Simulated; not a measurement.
## Field-gradient calculation, with input and output: SnI₄ (part 1 of 2)

The run: field-gradient calculation of SnI₄ (40 atoms in the cell). Method and program: DFT PBE+D3(BJ), scalar-relativistic, plane waves, PAW, no spin polarisation.

The structure derives from a Materials Project entry.

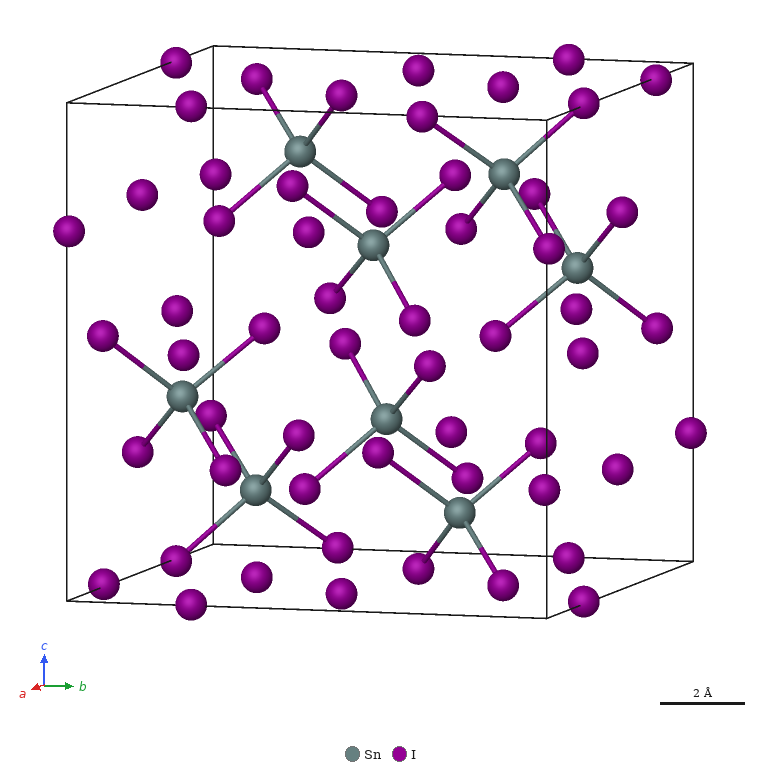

Fig. 1: The structure (ball-and-stick view of the cell of the calculation, seen slightly off an axis; bonded neighbours outside the cell are drawn too).

Input
```yaml
crystal:
  lattice:
    - [12.0775333907, 0.0, 0.0]
    - [0.0, 12.0775333907, 0.0]
    - [0.0, 0.0, 12.0775333907]
  atoms:
    - { symbol: Sn, position: [0.1274031844, 0.1274031844, 0.1274031844] }
    - { symbol: Sn, position: [0.3725968156, 0.8725968156, 0.6274031844] }
    - { symbol: Sn, position: [0.6274031844, 0.3725968156, 0.8725968156] }
    - { symbol: Sn, position: [0.8725968156, 0.6274031844, 0.3725968156] }
    - { symbol: Sn, position: [0.8725968156, 0.8725968156, 0.8725968156] }
    - { symbol: Sn, position: [0.6274031844, 0.1274031844, 0.3725968156] }
    - { symbol: Sn, position: [0.3725968156, 0.6274031844, 0.1274031844] }
    - { symbol: Sn, position: [0.1274031844, 0.3725968156, 0.6274031844] }
    - { symbol: I, position: [0.2565537884, 0.2565537884, 0.2565537884] }
    - { symbol: I, position: [0.2434462116, 0.7434462116, 0.7565537884] }
    - { symbol: I, position: [0.7565537884, 0.2434462116, 0.7434462116] }
    - { symbol: I, position: [0.7434462116, 0.7565537884, 0.2434462116] }
    - { symbol: I, position: [0.7434462116, 0.7434462116, 0.7434462116] }
    - { symbol: I, position: [0.7565537884, 0.2565537884, 0.2434462116] }
    - { symbol: I, position: [0.2434462116, 0.7565537884, 0.2565537884] }
    - { symbol: I, position: [0.2565537884, 0.2434462116, 0.7565537884] }
    - { symbol: I, position: [0.0013829986, -0.0044239576, 0.2579497471] }
    - { symbol: I, position: [0.2579497471, 0.0013829986, -0.0044239576] }
    - { symbol: I, position: [-0.0044239576, 0.2579497471, 0.0013829986] }
    - { symbol: I, position: [0.5044239576, 0.7420502529, 0.5013829986] }
    - { symbol: I, position: [0.7579497471, 0.4986170014, 1.0044239576] }
    - { symbol: I, position: [1.0044239576, 0.7579497471, 0.4986170014] }
    - { symbol: I, position: [0.2420502529, 0.9986170014, 0.4955760424] }
    - { symbol: I, position: [0.7420502529, 0.5013829986, 0.5044239576] }
    - { symbol: I, position: [0.4955760424, 0.2420502529, 0.9986170014] }
    - { symbol: I, position: [0.5013829986, 0.5044239576, 0.7420502529] }
    - { symbol: I, position: [0.9986170014, 0.4955760424, 0.2420502529] }
    - { symbol: I, position: [0.4986170014, 1.0044239576, 0.7579497471] }
    - { symbol: I, position: [0.9986170014, 1.0044239576, 0.7420502529] }
    - { symbol: I, position: [0.7420502529, 0.9986170014, 1.0044239576] }
    - { symbol: I, position: [1.0044239576, 0.7420502529, 0.9986170014] }
    - { symbol: I, position: [0.4955760424, 0.2579497471, 0.4986170014] }
    - { symbol: I, position: [0.2420502529, 0.5013829986, -0.0044239576] }
    - { symbol: I, position: [-0.0044239576, 0.2420502529, 0.5013829986] }
    - { symbol: I, position: [0.7579497471, 0.0013829986, 0.5044239576] }
    - { symbol: I, position: [0.2579497471, 0.4986170014, 0.4955760424] }
    - { symbol: I, position: [0.5044239576, 0.7579497471, 0.0013829986] }
    - { symbol: I, position: [0.4986170014, 0.4955760424, 0.2579497471] }
    - { symbol: I, position: [0.0013829986, 0.5044239576, 0.7579497471] }
    - { symbol: I, position: [0.5013829986, -0.0044239576, 0.2420502529] }
basis:
  ecutwfc: 420
  ecutrho_ratio: 4
kpoints:
  mp_grid: { grid: [2, 2, 2] }
hamiltonian:
  xc: pbe
  dispersion: d3bj
scf:
  occupations: { method: gaussian, width: 0.05 }
output:
  forces: true
  stress: true
  eigenvalues: true
  efg:
    contact_densities: true
    quadrupole_moments_barn: { I: -0.68822, Sn: -0.132 }
```

Run on 8 threads of Intel Xeon (Granite Rapids), 64 GiB of memory available, shared host.

Launched with:
```bash
dft run input.yaml --threads 8 --pin off --max-ram 22528MiB --backend cpu --events-out ev --progress --plain --runs-dir out
```

The program's output
```
Sn, I: output.efg is read without spin–orbit coupling, which moves field gradients at and beside such atoms by some per cent and up to a factor of two; PAW files take it under magnetization.noncollinear and magnetization.spin_orbit
Engine: dft, x86_64-unknown-linux-gnu
Pseudopotentials: kind: paw
Pseudopotential: Sn, paw, valence charge 14, recommended cutoff 420 eV (normal), Sn.paw
Pseudopotential: I, paw, valence charge 17, recommended cutoff 420 eV (normal), I.paw
Functional definition: PBE
  parameter kappa = 0.804
  parameter beta = 0.06672455060314922
  exchange = pbe_x(kappa = kappa, mu = beta*pi^2/3)
  correlation = pbe_c(beta = beta)
Crystal: 40 atoms, lattice volume = 1761.711 Å³
Basis set: ecut = 420 eV, 34457 PW (Γ), exchange–correlation on 162×162×162 points (8 copies of the dense FFT grid, shifted against one another)
Bands: 394, of which v1, the nominal top of the filled ones, is band 328 counted from 1 (327 counted from 0)
Symmetry: 24 space group operations
Space group: Pa-3 (ITA 205), of the structure as read, at distance tolerance 1.2e-4 Å
k-points: 4 of 8
Non-local potential: Sn, projectors of the file, l = 0: 2, l = 1: 2, l = 2: 2, l = 3: 2
Non-local potential: I, projectors of the file, l = 0: 2, l = 1: 2, l = 2: 2, l = 3: 2
PAW form: soft (Blöchl's): semilocal exchange-correlation on the pseudo side does not see the compensation charge
PAW one-centre angular grid: Sn, 590 points (default); XC on 64 Gauss nodes
PAW one-centre angular grid: I, 590 points (default); XC on 64 Gauss nodes
Initial density: superposition of atomic densities (neutral atoms: chi_scale 0, normalization atom), corrected by the library's trained network
Initial wavefunctions: pseudopotential atomic-orbital guess
Functional: x = pbe(κ = 0.804, μ = 0.2195149727645171), c = pbe(β = 0.06672455060314922)
SCF iter   1: F=—  HF=-288631.444075 eV  |F-HF|=—  |Δ(HF+E_count)|=         —  Δρ=6.83e-4  dr2=7.75e-3  ethr=1.77e-3  ⟨swp⟩=6.5  Hψ=6187  notcnv=0  defer=160
preconditioner: auto → Resta (q_TF=auto, 2.314 Å⁻¹)  ε∞=3.1  [insulator: Δε(μ)=1.698 eV  Ē_g=9.670 eV  σ=0.050 eV  W_gap=1.00  n_scr=364 (ndim 8)  ℏωp=14.2 eV  f_vac=0.110  D(μ)=0.00/eV (n_scr^D=0)  ε∞_Penn≈3.1]
SCF iter   2: F=—  HF=-288631.431033 eV  |F-HF|=—  |Δ(HF+E_count)|=   1.30e-2  Δρ=4.31e-4  dr2=2.53e-3  ethr=1.18e-6  ⟨swp⟩=3.0  Hψ=3800  notcnv=0  defer=187
SCF iter   3: F=—  HF=-288631.432695 eV  |F-HF|=—  |Δ(HF+E_count)|=   1.66e-3  Δρ=2.01e-4  dr2=5.00e-4  ethr=3.85e-7  ⟨swp⟩=2.0  Hψ=2016  notcnv=0  defer=131
automatic band count: iteration 3 solves 380 bands in place of 394: the levels show a gap, and the empty bands left out lie too high to hold charge; the band table lists the bands solved (type scf.n_extra_bands for more)
SCF iter   4: F=—  HF=-288631.433822 eV  |F-HF|=—  |Δ(HF+E_count)|=   1.13e-3  Δρ=5.07e-5  dr2=4.85e-5  ethr=7.63e-8  ⟨swp⟩=2.0  Hψ=2016  notcnv=0  defer=131
SCF iter   5: F=—  HF=-288631.434826 eV  |F-HF|=—  |Δ(HF+E_count)|=   1.00e-3  Δρ=2.15e-5  dr2=1.32e-5  ethr=7.39e-9  ⟨swp⟩=2.0  Hψ=2016  notcnv=0  defer=131
SCF iter   6: F=—  HF=-288631.434826 eV  |F-HF|=—  |Δ(HF+E_count)|=   3.40e-8  Δρ=6.34e-6  dr2=7.27e-7  ethr=2.02e-9  ⟨swp⟩=3.0  Hψ=2656  notcnv=0  defer=131
SCF iter   7: F=-288631.434826 eV  HF=-288631.434826 eV  |F-HF|=3.76e-8  |Δ(HF+E_count)|=   4.02e-7  Δρ=1.15e-6  dr2=3.62e-8  ethr=1.52e-11  ⟨swp⟩=15.2  Hψ=8355  notcnv=0
SCF 1 converged in 7 iterations: F = -288631.434826 eV  dr2 = 3.62e-8
  greatest PAW one-centre occupation: 0.999 electrons in one spin orbital (limit 2), on the I atom at site 15 (counted from 0), in its partial waves of l = 2
```

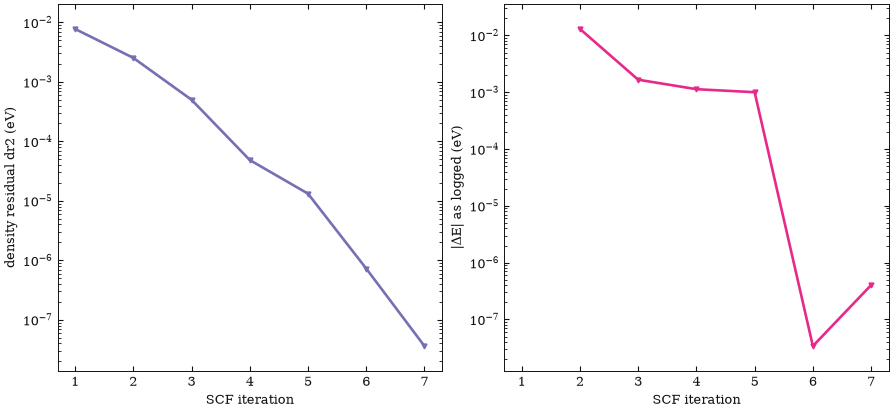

Fig. 2: Convergence of the self-consistent field: density residual dr2 and size of the energy change against the SCF iteration. The residual falls at every step.

```
SCF converged after 7 iterations
Free energy (F): -288631.434826 eV
Harris-Foulkes:  -288631.434826 eV  (|F-HF|=3.76e-8)
Internal energy: -288631.434826 eV  (E = F + TS)
E sigma→0 (E₀):  -288631.434826 eV
Fermi energy:    4.827225 eV
--- Per-component energies (eV) ---
  E_band       = -14215.510753
  E_kinetic    = 7519.283482
  E_local      = -78743.595984  (includes V_loc(G=0)·N_el)
  E_nonlocal   = -3167.320308
  E_hartree    = 40606.654010
  E_xc         = -7133.268054
  E_vxc        = -4850.302497  (∫ρ·V_xc dr)
  E_paw        = -187222.842303  (= ΣΔE_a)
  E_vpaw       = -16186.890187  (= ΣTr[D̂ρ^β])
  E_aug_tail   = -0.000209  (compensation charges beyond the density's cutoff)
  E_ewald      = -60479.159383
  E_disp       = -11.186076  (pairwise vdW)
  E_smearing   = -0.000000  (= −TS)
  E_closure    = -0.000000  (closes the sum)
  Σ components = -288631.434826   (vs F -288631.434826, Δ=0.00e0)
--- Forces (eV/Å), atoms counted from 1 ---
  atom   1  Sn    -0.00620450    -0.00620450    -0.00620450
  atom   2  Sn     0.00620450     0.00620450    -0.00620450
  atom   3  Sn    -0.00620450     0.00620450     0.00620450
  atom   4  Sn     0.00620450    -0.00620450     0.00620450
  atom   5  Sn     0.00620450     0.00620450     0.00620450
  atom   6  Sn    -0.00620450    -0.00620450     0.00620450
  atom   7  Sn     0.00620450    -0.00620450    -0.00620450
  atom   8  Sn    -0.00620450     0.00620450    -0.00620450
  atom   9  I      0.00476714     0.00476714     0.00476714
  atom  10  I     -0.00476714    -0.00476714     0.00476714
  atom  11  I      0.00476714    -0.00476714    -0.00476714
  atom  12  I     -0.00476714     0.00476714    -0.00476714
  atom  13  I     -0.00476714    -0.00476714    -0.00476714
  atom  14  I      0.00476714     0.00476714    -0.00476714
  atom  15  I     -0.00476714     0.00476714     0.00476714
  atom  16  I      0.00476714    -0.00476714     0.00476714
  atom  17  I      0.00189391     0.00272561    -0.00064179
  atom  18  I     -0.00064179     0.00189391     0.00272561
  atom  19  I      0.00272561    -0.00064179     0.00189391
  atom  20  I     -0.00272561     0.00064179     0.00189391
  atom  21  I     -0.00064179    -0.00189391    -0.00272561
  atom  22  I     -0.00272561    -0.00064179    -0.00189391
  atom  23  I      0.00064179    -0.00189391     0.00272561
  atom  24  I      0.00064179     0.00189391    -0.00272561
  atom  25  I      0.00272561     0.00064179    -0.00189391
  atom  26  I      0.00189391    -0.00272561     0.00064179
  atom  27  I     -0.00189391     0.00272561     0.00064179
  atom  28  I     -0.00189391    -0.00272561    -0.00064179
  atom  29  I     -0.00189391    -0.00272561     0.00064179
  atom  30  I      0.00064179    -0.00189391    -0.00272561
  atom  31  I     -0.00272561     0.00064179    -0.00189391
  atom  32  I      0.00272561    -0.00064179    -0.00189391
  atom  33  I      0.00064179     0.00189391     0.00272561
  atom  34  I      0.00272561     0.00064179     0.00189391
  atom  35  I     -0.00064179     0.00189391    -0.00272561
  atom  36  I     -0.00064179    -0.00189391     0.00272561
  atom  37  I     -0.00272561    -0.00064179     0.00189391
  atom  38  I     -0.00189391     0.00272561    -0.00064179
  atom  39  I      0.00189391    -0.00272561    -0.00064179
  atom  40  I      0.00189391     0.00272561     0.00064179
  max |Σ_I F_I| component: 4.77e-18 eV/Å
--- Stress (GPa, compression-positive) ---
       -0.005036       0.000000       0.000000
        0.000000      -0.005036       0.000000
        0.000000       0.000000      -0.005036
  P = ⅓ Tr σ = -0.0050 GPa (-0.050 kbar)
--- PAW observables at the nuclei: V_zz in 10²¹ V/m², potentials from the cell's mean, atoms counted from 1 ---
  atom   1  Sn V_zz =    -0.405759   η = 0.0000   by run symmetry: allowed   C_q = +1.2951 MHz
            electrostatic potential = -8166.487417 V   contact ρ = 1236347.326865 e/Å³
  atom   2  Sn V_zz =    -0.405759   η = 0.0000   by run symmetry: allowed   C_q = +1.2951 MHz
            electrostatic potential = -8166.487417 V   contact ρ = 1236347.326865 e/Å³
  atom   3  Sn V_zz =    -0.405759   η = 0.0000   by run symmetry: allowed   C_q = +1.2951 MHz
            electrostatic potential = -8166.487417 V   contact ρ = 1236347.326865 e/Å³
  atom   4  Sn V_zz =    -0.405759   η = 0.0000   by run symmetry: allowed   C_q = +1.2951 MHz
            electrostatic potential = -8166.487417 V   contact ρ = 1236347.326865 e/Å³
  atom   5  Sn V_zz =    -0.405759   η = 0.0000   by run symmetry: allowed   C_q = +1.2951 MHz
            electrostatic potential = -8166.487417 V   contact ρ = 1236347.326865 e/Å³
  atom   6  Sn V_zz =    -0.405759   η = 0.0000   by run symmetry: allowed   C_q = +1.2951 MHz
            electrostatic potential = -8166.487417 V   contact ρ = 1236347.326865 e/Å³
  atom   7  Sn V_zz =    -0.405759   η = 0.0000   by run symmetry: allowed   C_q = +1.2951 MHz
            electrostatic potential = -8166.487417 V   contact ρ = 1236347.326865 e/Å³
  atom   8  Sn V_zz =    -0.405759   η = 0.0000   by run symmetry: allowed   C_q = +1.2951 MHz
            electrostatic potential = -8166.487417 V   contact ρ = 1236347.326865 e/Å³
  atom   9  I  V_zz =   +85.965189   η = 0.0000   by run symmetry: allowed   C_q = -1430.5541 MHz
            electrostatic potential = -8885.919746 V   contact ρ = 1603944.013968 e/Å³
  atom  10  I  V_zz =   +85.965189   η = 0.0000   by run symmetry: allowed   C_q = -1430.5541 MHz
            electrostatic potential = -8885.919746 V   contact ρ = 1603944.013968 e/Å³
  atom  11  I  V_zz =   +85.965189   η = 0.0000   by run symmetry: allowed   C_q = -1430.5541 MHz
            electrostatic potential = -8885.919746 V   contact ρ = 1603944.013968 e/Å³
  atom  12  I  V_zz =   +85.965189   η = 0.0000   by run symmetry: allowed   C_q = -1430.5541 MHz
            electrostatic potential = -8885.919746 V   contact ρ = 1603944.013968 e/Å³
  atom  13  I  V_zz =   +85.965189   η = 0.0000   by run symmetry: allowed   C_q = -1430.5541 MHz
            electrostatic potential = -8885.919746 V   contact ρ = 1603944.013968 e/Å³
  atom  14  I  V_zz =   +85.965189   η = 0.0000   by run symmetry: allowed   C_q = -1430.5541 MHz
            electrostatic potential = -8885.919746 V   contact ρ = 1603944.013968 e/Å³
  atom  15  I  V_zz =   +85.965189   η = 0.0000   by run symmetry: allowed   C_q = -1430.5541 MHz
            electrostatic potential = -8885.919746 V   contact ρ = 1603944.013968 e/Å³
  atom  16  I  V_zz =   +85.965189   η = 0.0000   by run symmetry: allowed   C_q = -1430.5541 MHz
            electrostatic potential = -8885.919746 V   contact ρ = 1603944.013968 e/Å³
  atom  17  I  V_zz =   +84.655420   η = 0.0065   by run symmetry: allowed   C_q = -1408.7581 MHz
            electrostatic potential = -8885.889423 V   contact ρ = 1603943.762573 e/Å³
  atom  18  I  V_zz =   +84.655420   η = 0.0065   by run symmetry: allowed   C_q = -1408.7581 MHz
            electrostatic potential = -8885.889423 V   contact ρ = 1603943.762573 e/Å³
  atom  19  I  V_zz =   +84.655420   η = 0.0065   by run symmetry: allowed   C_q = -1408.7581 MHz
            electrostatic potential = -8885.889423 V   contact ρ = 1603943.762573 e/Å³
  atom  20  I  V_zz =   +84.655420   η = 0.0065   by run symmetry: allowed   C_q = -1408.7581 MHz
            electrostatic potential = -8885.889423 V   contact ρ = 1603943.762573 e/Å³
  atom  21  I  V_zz =   +84.655420   η = 0.0065   by run symmetry: allowed   C_q = -1408.7581 MHz
            electrostatic potential = -8885.889423 V   contact ρ = 1603943.762573 e/Å³
  atom  22  I  V_zz =   +84.655420   η = 0.0065   by run symmetry: allowed   C_q = -1408.7581 MHz
            electrostatic potential = -8885.889423 V   contact ρ = 1603943.762573 e/Å³
  atom  23  I  V_zz =   +84.655420   η = 0.0065   by run symmetry: allowed   C_q = -1408.7581 MHz
            electrostatic potential = -8885.889423 V   contact ρ = 1603943.762573 e/Å³
  atom  24  I  V_zz =   +84.655420   η = 0.0065   by run symmetry: allowed   C_q = -1408.7581 MHz
            electrostatic potential = -8885.889423 V   contact ρ = 1603943.762573 e/Å³
  atom  25  I  V_zz =   +84.655420   η = 0.0065   by run symmetry: allowed   C_q = -1408.7581 MHz
            electrostatic potential = -8885.889423 V   contact ρ = 1603943.762573 e/Å³
  atom  26  I  V_zz =   +84.655420   η = 0.0065   by run symmetry: allowed   C_q = -1408.7581 MHz
            electrostatic potential = -8885.889423 V   contact ρ = 1603943.762573 e/Å³
  atom  27  I  V_zz =   +84.655420   η = 0.0065   by run symmetry: allowed   C_q = -1408.7581 MHz
            electrostatic potential = -8885.889423 V   contact ρ = 1603943.762573 e/Å³
  atom  28  I  V_zz =   +84.655420   η = 0.0065   by run symmetry: allowed   C_q = -1408.7581 MHz
            electrostatic potential = -8885.889423 V   contact ρ = 1603943.762573 e/Å³
  atom  29  I  V_zz =   +84.655420   η = 0.0065   by run symmetry: allowed   C_q = -1408.7581 MHz
            electrostatic potential = -8885.889423 V   contact ρ = 1603943.762573 e/Å³
  atom  30  I  V_zz =   +84.655420   η = 0.0065   by run symmetry: allowed   C_q = -1408.7581 MHz
            electrostatic potential = -8885.889423 V   contact ρ = 1603943.762573 e/Å³
  atom  31  I  V_zz =   +84.655420   η = 0.0065   by run symmetry: allowed   C_q = -1408.7581 MHz
            electrostatic potential = -8885.889423 V   contact ρ = 1603943.762573 e/Å³
```

Time and hardware: the PBE+D3(BJ) single point behind this (40 atoms in its input) took 15 s of wall time on 8 threads of Intel Xeon 6975P-C (Granite Rapids). The machine was shared, and the program was a development build.
